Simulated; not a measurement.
# Run report: TiNH₃OF₂, geometry relaxation

The run: geometry relaxation of TiNH₃OF₂. Method and program: RKS PBE0-D4/def2-SVP.

The input holds or restrains some coordinates. Figures and captions count atoms from 1; the log counts them from 0 in places.

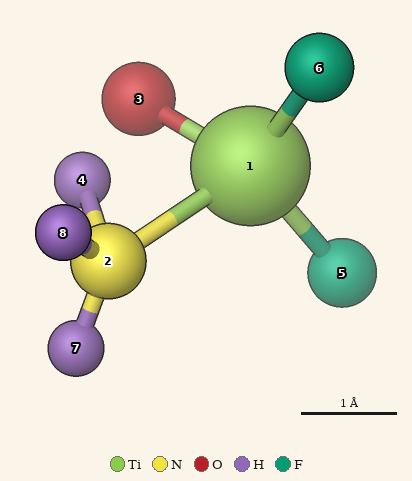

Figure 1. The starting structure (ball-and-stick view, seen at a tilt; atoms are numbered from 1 in the order of the input). Sticks mark near contacts.

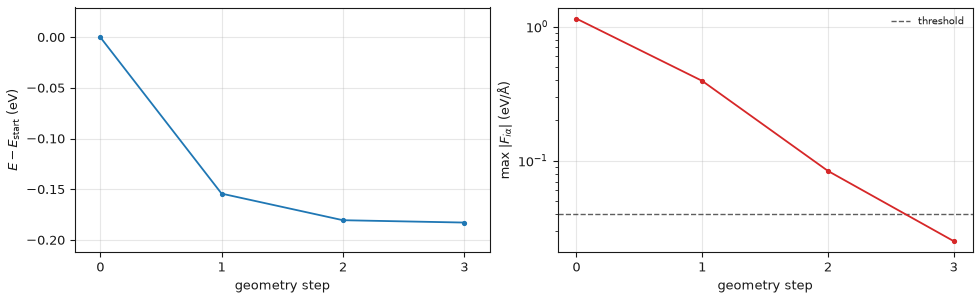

Figure 2. Progress of the restrained relaxation, step by step (the first geometry is step 0 here and step 1 in the log).

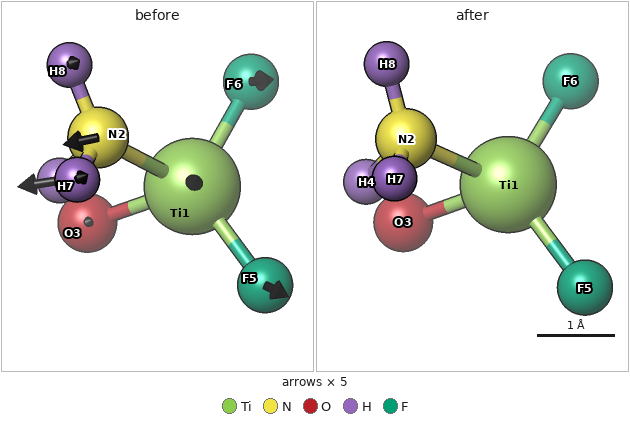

Figure 3. Before (left) and after (right) the restrained relaxation, at one scale (ball-and-stick view, seen at a tilt). The black arrows give the displacements, magnified 5 times. The energy falls by 0.183 eV in 3 geometry steps. Largest force component: 1.1 eV/Å at the start, 0.025 eV/Å at the end. The atom that moves furthest after the best rigid fit is H4 (0.11 Å). Largest moves by element: H 0.11 Å, N 0.10 Å, F 0.07 Å, Ti 0.06 Å, O 0.02 Å. Among the contacts that change: Ti1–F5 1.713 → 1.760 Å, Ti1–O3 1.639 → 1.662 Å. Among the angles that change: H4–N2–H7 108.5° → 114.3°, Ti1–N2–H4 60.5° → 65.2°, N2–Ti1–F5 108.4° → 112.9°. (Atoms are counted from 1 in the order of the input.)

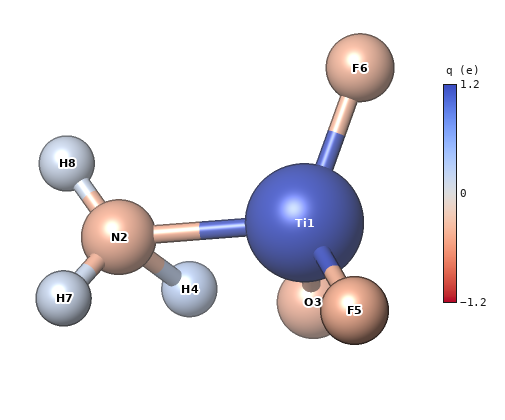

Figure 4. Mulliken charges, as the colour of each atom (ball-and-stick view, seen at a tilt; atoms are numbered from 1 in the order of the input; Mulliken charges depend strongly on the basis). By element: Ti +1.16, N −0.47, O −0.51, H +0.17 to +0.30 and F −0.41 e.

The input and output of the run follow.

## Input
```yaml
crystal:
  periodic: [false, false, false]
  atoms:
    - {symbol: Ti, position_ang: [-0.824400, -0.409900, -0.294500]}
    - {symbol: N, position_ang: [0.681900, 0.658900, 0.501700]}
    - {symbol: O, position_ang: [0.351100, -1.272000, -1.044600]}
    - {symbol: H, position_ang: [0.950500, -0.325900, -0.306200]}
    - {symbol: F, position_ang: [-1.723800, 0.613800, -1.333000]}
    - {symbol: F, position_ang: [-1.618700, -1.248400, 0.971000]}
    - {symbol: H, position_ang: [1.063400, 1.516900, 0.103000]}
    - {symbol: H, position_ang: [1.120000, 0.466600, 1.402700]}
basis:
  gaussian: {orbitals: def2-SVP}
hamiltonian: {xc: pbe0, dispersion: d4}
relax: {f_tol: 0.04, max_steps: 150, escape_saddle: false, constraints: [{distance: [1, 3]}, {distance: [0, 1]}, {distance: [2, 3]}]}
```

Command:
```bash
dft run in.yaml --threads 8 --pin off --events-out ev --progress --plain --max-ram 19148MiB
```

## Output
```
Functional definition: PBE0
  name "PBE0"
  cite "Adamo & Barone, J. Chem. Phys. 110, 6158 (1999) doi:10.1063/1.478522"
  cite "Perdew, Burke & Ernzerhof, Phys. Rev. Lett. 77, 3865 (1996) doi:10.1103/PhysRevLett.77.3865"
  parent pbe
  parameter a = 0.25
  parameter kappa = 0.804
  parameter beta = 0.06672455060314922
  exchange = (1 - a)*pbe_x(kappa = kappa, mu = beta*pi^2/3) + a*exact_x
  correlation = pbe_c(beta = beta)
1145 factors; integrals over basis functions are off by at most 2.8e-4 eV
mean field evaluation 1: about -32101.9799 eV, gradient 8.6e1 eV
mean field evaluation 2: about -31844.4985 eV, gradient 3.8e2 eV
mean field evaluation 4: about -32113.2275 eV, gradient 3.4e1 eV
mean field evaluation 8: about -32115.2875 eV, gradient 7.7e-2 eV
mean field evaluation 16: about -32115.3366 eV, gradient 5.3e-4 eV
mean field -32115.33657920 eV, -1180.2168507286 hartree, gradient 2.0e-5 eV, S^2 0.000000; 0 other end points of the search recorded, 0 dependent functions left out
the calculation of the forces begins
reference -32115.33665755 eV, -1180.2168536078 hartree; 29, 29 occupied and 73, 73 virtual orbitals, 1145 factors
relax step   1: F+E_penalty+E_count = -32115.46557434 eV  Δ(F+E_penalty+E_count) = +0.000e0 eV  max|allowed force component| = 1.147e0 eV/Å  Δτ_max = 0.0000 Å  (32 SCF iters, accepted)
  distance N 1 - H 3 held at 1.301799 Å   reaction = +8.8281e-1 eV/Å
  distance Ti 0 - N 1 held at 2.011270 Å   reaction = -2.0753e-1 eV/Å
  distance O 2 - H 3 held at 1.341499 Å   reaction = -7.2767e-1 eV/Å
these checks for a lower state are left out or cut short: starts, cluster_reference, orbital_swaps, neighbouring_geometries, increment
1145 factors; integrals over basis functions are off by at most 3.0e-4 eV
mean field -32115.49192194 eV, -1180.2225594691 hartree, gradient 9.3e-6 eV, S^2 0.000000; 0 other end points of the search recorded, 0 dependent functions left out
the calculation of the forces begins
reference -32115.49199983 eV, -1180.2225623313 hartree; 29, 29 occupied and 73, 73 virtual orbitals, 1145 factors
relax step   2: F+E_penalty+E_count = -32115.61987285 eV  Δ(F+E_penalty+E_count) = -1.543e-1 eV  max|allowed force component| = 3.941e-1 eV/Å  Δτ_max = 0.0680 Å  (36 SCF iters, accepted)
  distance N 1 - H 3 held at 1.301799 Å   reaction = +1.1513e0 eV/Å
  distance Ti 0 - N 1 held at 2.011270 Å   reaction = -6.2906e-1 eV/Å
  distance O 2 - H 3 held at 1.341499 Å   reaction = -3.9777e-1 eV/Å
these checks for a lower state are left out or cut short: starts, cluster_reference, orbital_swaps, neighbouring_geometries, increment
1145 factors; integrals over basis functions are off by at most 3.3e-4 eV
mean field evaluation 32: about -32115.5189 eV, gradient 1.7e-5 eV
mean field -32115.51888594 eV, -1180.2235503776 hartree, gradient 1.6e-5 eV, S^2 0.000000; 0 other end points of the search recorded, 0 dependent functions left out
the calculation of the forces begins
reference -32115.51896363 eV, -1180.2235532328 hartree; 29, 29 occupied and 73, 73 virtual orbitals, 1145 factors
relax step   3: F+E_penalty+E_count = -32115.64609428 eV  Δ(F+E_penalty+E_count) = -2.622e-2 eV  max|allowed force component| = 8.399e-2 eV/Å  Δτ_max = 0.0463 Å  (35 SCF iters, accepted)
  distance N 1 - H 3 held at 1.301799 Å   reaction = +1.1474e0 eV/Å
  distance Ti 0 - N 1 held at 2.011270 Å   reaction = -9.2150e-1 eV/Å
  distance O 2 - H 3 held at 1.341499 Å   reaction = -2.7386e-1 eV/Å
these checks for a lower state are left out or cut short: starts, cluster_reference, orbital_swaps, neighbouring_geometries, increment
1145 factors; integrals over basis functions are off by at most 3.3e-4 eV
mean field -32115.52107924 eV, -1180.2236309801 hartree, gradient 1.2e-5 eV, S^2 0.000000; 0 other end points of the search recorded, 0 dependent functions left out
the calculation of the forces begins
reference -32115.52115699 eV, -1180.2236338375 hartree; 29, 29 occupied and 73, 73 virtual orbitals, 1145 factors
relax step   4: F+E_penalty+E_count = -32115.64840901 eV  Δ(F+E_penalty+E_count) = -2.315e-3 eV  max|allowed force component| = 2.516e-2 eV/Å  Δτ_max = 0.0161 Å  (36 SCF iters, accepted)
  distance N 1 - H 3 held at 1.301799 Å   reaction = +1.1501e0 eV/Å
  distance Ti 0 - N 1 held at 2.011270 Å   reaction = -8.5351e-1 eV/Å
  distance O 2 - H 3 held at 1.341499 Å   reaction = -2.8214e-1 eV/Å
1145 factors; integrals over basis functions are off by at most 3.3e-4 eV
mean field -32115.52107924 eV, -1180.2236309801 hartree, gradient 1.2e-5 eV, S^2 0.000000; 1 other end points of the search recorded, 0 dependent functions left out
the calculation of the forces begins
reference -32115.52115699 eV, -1180.2236338375 hartree; 29, 29 occupied and 73, 73 virtual orbitals, 1145 factors
Total energy: -32115.64848676 eV, -1180.2283131200 hartree
Atom 0 at    -0.825844    -0.366098    -0.258989 Å, force    -0.663254    -0.419109    -0.308851 eV/Å
Atom 1 at     0.767196     0.622668     0.468865 Å, force     0.942371    -0.444729    -0.401839 eV/Å
Atom 2 at     0.343981    -1.257473    -1.032509 Å, force    -0.163216    -0.183571    -0.141202 eV/Å
Atom 3 at     1.056004    -0.358167    -0.336885 Å, force    -0.106374     1.055496     0.857926 eV/Å
Atom 4 at    -1.791801     0.607215    -1.362867 Å, force     0.017705    -0.012263     0.025165 eV/Å
Atom 5 at    -1.685587    -1.281932     0.974316 Å, force     0.015571     0.022780    -0.018248 eV/Å
Atom 6 at     1.039216     1.541588     0.124783 Å, force    -0.020838    -0.021469     0.008443 eV/Å
Atom 7 at     1.096834     0.492198     1.423387 Å, force    -0.021965     0.002867    -0.021393 eV/Å
Dipole moment:     0.485438     0.586057     0.451881 e Å
```

## Trajectory as extended XYZ (Å, eV, eV/Å), 4 frames, from step=1 to step=4
```
8
Properties=species:S:1:pos:R:3:forces:R:3 step=1 energy=-32115.46557
Ti   -0.8244   -0.4099   -0.2945   -0.3012   0.4836   0.4046
N     0.6819    0.6589    0.5017    1.0320  -0.6861  -0.5987
O     0.3511   -1.2720   -1.0446    0.6437  -0.7694  -0.6519
H     0.9505   -0.3259   -0.3062    0.7861   1.0439   0.8088
F    -1.7238    0.6138   -1.3330   -0.9573   0.8831  -1.1185
F    -1.6187   -1.2484    0.9710   -0.8535  -0.9477   1.1474
H     1.0634    1.5169    0.1030   -0.1720  -0.0642   0.0789
H     1.1200    0.4666    1.4027   -0.1778   0.0568  -0.0707
8
Properties=species:S:1:pos:R:3:forces:R:3 step=2 energy=-32115.61987
Ti   -0.8353   -0.3805   -0.2702   -0.3094  -0.1378  -0.0975
N     0.7195    0.6450    0.4889    1.1437  -0.5642  -0.5063
O     0.3502   -1.2534   -1.0295   -0.0221  -0.3793  -0.3061
H     1.0173   -0.3341   -0.3157    0.0410   1.0610   0.8558
F    -1.7737    0.6045   -1.3609   -0.3148   0.2468  -0.3428
F    -1.6675   -1.2798    0.9704   -0.2841  -0.2963   0.3295
H     1.0663    1.5244    0.1085   -0.1253  -0.0059   0.0838
H     1.1233    0.4737    1.4087   -0.1290   0.0756  -0.0164
8
Properties=species:S:1:pos:R:3:forces:R:3 step=3 energy=-32115.64609
Ti   -0.8296   -0.3615   -0.2551   -0.6447  -0.4838  -0.3618
N     0.7609    0.6298    0.4749    1.0318  -0.4059  -0.3751
O     0.3416   -1.2531   -1.0289   -0.2182  -0.1441  -0.1069
H     1.0483   -0.3513   -0.3310   -0.0915   1.0468   0.8501
F    -1.7975    0.5980   -1.3705    0.0329  -0.0214   0.0613
F    -1.6911   -1.2916    0.9673    0.0284   0.0569  -0.0357
H     1.0550    1.5403    0.1215   -0.0667  -0.0790   0.0513
H     1.1125    0.4893    1.4220   -0.0721   0.0306  -0.0832
8
Properties=species:S:1:pos:R:3:forces:R:3 step=4 energy=-32115.64841
Ti   -0.8258   -0.3661   -0.2590   -0.6633  -0.4191  -0.3089
N     0.7672    0.6227    0.4689    0.9424  -0.4447  -0.4018
O     0.3440   -1.2575   -1.0325   -0.1632  -0.1836  -0.1412
H     1.0560   -0.3582   -0.3369   -0.1064   1.0555   0.8579
F    -1.7918    0.6072   -1.3629    0.0177  -0.0123   0.0252
F    -1.6856   -1.2819    0.9743    0.0156   0.0228  -0.0182
H     1.0392    1.5416    0.1248   -0.0208  -0.0215   0.0084
H     1.0968    0.4922    1.4234   -0.0220   0.0029  -0.0214
```

## Summary

| quantity | value |
| --- | --- |
| outcome | converged under the restraints of the input |
| total energy | −32115.6485 eV |
| mean-field energy | −32115.5212 eV |
| dispersion energy | −0.1273 eV |
| SCF solution under orbital rotations | stable |
| largest force (length of the vector) at the end, held atoms and coordinates included | 1.364 eV/Å |
| dipole moment | 4.25 D |
| hardware | 8 threads of AMD EPYC, 31 GiB of memory available, shared host |
| wall time | 2.8 s (CPU time 17 s) |
| peak memory | 0.27 GiB |
